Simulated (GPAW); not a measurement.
AlP (F-43m): refractive index against wavelength

The refractive index of AlP (F-43m) below the direct gap (3.34 eV on the mesh) is read from one computed spectrum, n = √(Re ε).

Cell: a, b, c = 3.854, 3.854, 3.854 Å (primitive vectors), 2 atoms.

Method: GPAW 26.7.0, PBE, RPA, k-mesh 15×15×15, local fields up to 60 eV, Lorentzian half width 0.2 eV.

Launch of the response step: `OMP_NUM_THREADS=1 python df.py`. The run took 2.1 min, its band step included, on 1 thread of Arm Neoverse V1 (shared host).

| wavelength (nm) | photon energy E (eV) | n |
| --- | --- | --- |
| 1550 | 0.800 | 2.7703 |
| 1310 | 0.946 | 2.7831 |
| 1064 | 1.165 | 2.8069 |
| 850 | 1.459 | 2.8485 |
| 700 | 1.771 | 2.9074 |
| 633 | 1.959 | 2.9515 |
| 532 | 2.331 | ? |

In the single-oscillator model n² − 1 = E₀E_d/(E₀² − E²), so 1/(n² − 1) = E₀/E_d − E²/(E₀E_d) is linear in E².

Working, on the rows shown:

| x = E² (eV²) | y = 1/(n² − 1) |
| --- | --- |
| 0.639837 | 0.149823 |
| 0.895757 | 0.148244 |
| 1.35784 | 0.145377 |
| 2.12762 | 0.140569 |
| 3.13716 | 0.134175 |
| 3.83641 | 0.129679 |

Means: x̄ = 1.9991, ȳ = 0.14131. Σ(x − x̄)(y − ȳ) = -0.05141, Σ(x − x̄)² = 8.164. Slope = -0.05141 / 8.164 = -0.006298; intercept = ȳ − slope · x̄ = 0.1539. Turned back into n, the line misses the rows shown by at most 0.00061.

Fill in the last column of the withheld row.

At x = 5.4314 the line gives y = 0.11969, that is 3.0585. The run gave 3.0644, so the extrapolation is off by 0.0059, 2.0 % of the range in the table.

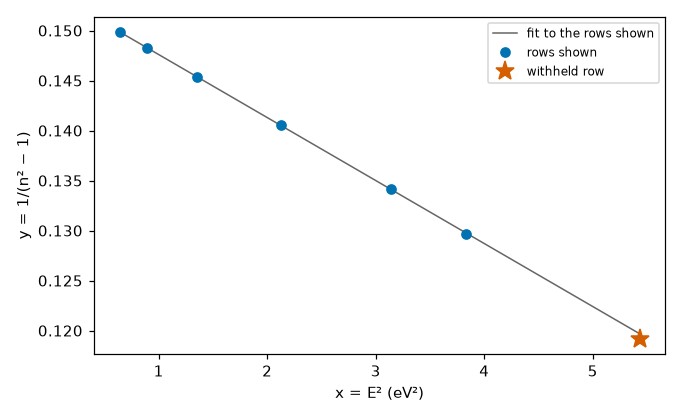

Refitted with all rows, the slope is -0.006381 and the intercept 0.15403. These give E₀ = √(intercept/−slope) = 4.91 eV and E_d = E₀/intercept = 31.9 eV; E₀ is 1.5 times the direct gap. The electronic limit at long wavelengths, without lattice vibrations, is n = √(1 + 1/intercept) = 2.737. The cell comes from an older database entry, whose edges can be off by a per cent or so. Excitons are left out; PBE gaps are as a rule too small. The values come from a sum over the points of one k-mesh and carry its error, which grows as the direct gap shrinks.
